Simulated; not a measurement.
# Single-point calculation of CH$_{3}$F$_{3}$Ge

The run: single-point calculation of CH$_{3}$F$_{3}$Ge, multiplicity 9. Method and program: UKS wPBEh/STO-3G.

Some settings of this run were made unusual or wrong on purpose. The geometry comes from this level: PBE0-D4/def2-TZVP.

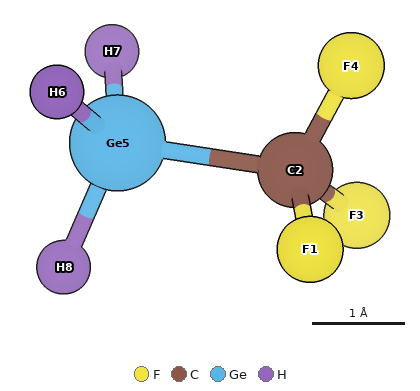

**Figure 1.** The structure as given in the input (ball-and-stick view, seen at a tilt; atoms are numbered from 1 in the order of the input). Sticks mark near contacts.

**Input file**
```yaml
crystal:
  periodic: [false, false, false]
  atoms:
    - {symbol: F, position_ang: [0.499818, -0.990999, 1.592289]}
    - {symbol: C, position_ang: [0.687990, -0.652002, 0.306228]}
    - {symbol: F, position_ang: [0.662491, -1.790294, -0.406540]}
    - {symbol: F, position_ang: [1.933193, -0.157398, 0.209804]}
    - {symbol: Ge, position_ang: [-0.690026, 0.661430, -0.331545]}
    - {symbol: H, position_ang: [-0.570028, 1.906786, 0.549557]}
    - {symbol: H, position_ang: [-0.373506, 0.973252, -1.795867]}
    - {symbol: H, position_ang: [-2.057733, -0.007876, -0.179727]}
basis:
  gaussian: {orbitals: STO-3G}
magnetization: {spin_polarized: true, initial_magnetization: 8}
hamiltonian: {xc: {name: wPBEh}}
```

Command:
```bash
dft run in.yaml --threads 4 --pin off --events-out ev --progress --plain --max-ram 10444MiB
```

**Log**
```
Functional definition: wPBEh
  name "wPBEh"
  cite "Heyd, Scuseria & Ernzerhof, J. Chem. Phys. 118, 8207 (2003) doi:10.1063/1.1564060"
  cite "Krukau, Vydrov, Izmaylov & Scuseria, J. Chem. Phys. 125, 224106 (2006) doi:10.1063/1.2404663"
  cite "Heyd & Scuseria, J. Chem. Phys. 120, 7274 (2004) doi:10.1063/1.1668634"
  cite "Ernzerhof & Perdew, J. Chem. Phys. 109, 3313 (1998) doi:10.1063/1.476928"
  cite "Perdew, Burke & Ernzerhof, Phys. Rev. Lett. 77, 3865 (1996) doi:10.1103/PhysRevLett.77.3865"
  parent pbe
  parameter a = 0.25
  parameter omega = 0.11/bohr
  exchange = wpbe_x - a*pbe_x_sr(omega) + a*exact_x_sr(omega)
  correlation = pbe_c
522 factors; integrals over basis functions are off by at most 3.4e-5 eV
68 factors; integrals over basis functions are off by at most 1.9e-7 eV
mean field evaluation 1: about -64753.8673 eV, gradient 1.1e2 eV
mean field evaluation 2: about -64787.4109 eV, gradient 7.9e1 eV
mean field evaluation 4: about -64821.1331 eV, gradient 5.1e1 eV
mean field evaluation 8: about -64866.7810 eV, gradient 4.5e1 eV
mean field evaluation 16: about -64916.5396 eV, gradient 7.3e-2 eV
mean field evaluation 32: about -64916.0759 eV, gradient 6.6e0 eV
mean field evaluation 64: about -64914.7194 eV, gradient 1.2e1 eV
mean field -64916.53981824 eV, -2385.6388363091 hartree, gradient 1.5e-5 eV, S^2 20.003867; 9 other end points of the search recorded, 0 dependent functions left out
reference -64916.53983523 eV, -2385.6388369336 hartree; 38, 30 occupied and 3, 11 virtual orbitals, 522 factors
Total energy: -64916.53983523 eV, -2385.6388369336 hartree
```

**What the run reported**

```json
{"quantity": "outcome", "value": "converged"}
{"quantity": "total energy", "value": "−64916.5398 eV"}
{"quantity": "⟨S²⟩", "value": "20.004"}
{"quantity": "SCF solution under orbital rotations", "value": "stable"}
{"quantity": "hardware", "value": "4 threads of Arm Neoverse V1, 23 GiB of memory available, shared host"}
{"quantity": "wall time", "value": "5.5 s (CPU time 19 s)"}
{"quantity": "peak memory", "value": "0.41 GiB"}
```

The input was spoiled on purpose: spin. The program still converged, but the numbers can't be taken as results for the intended system.
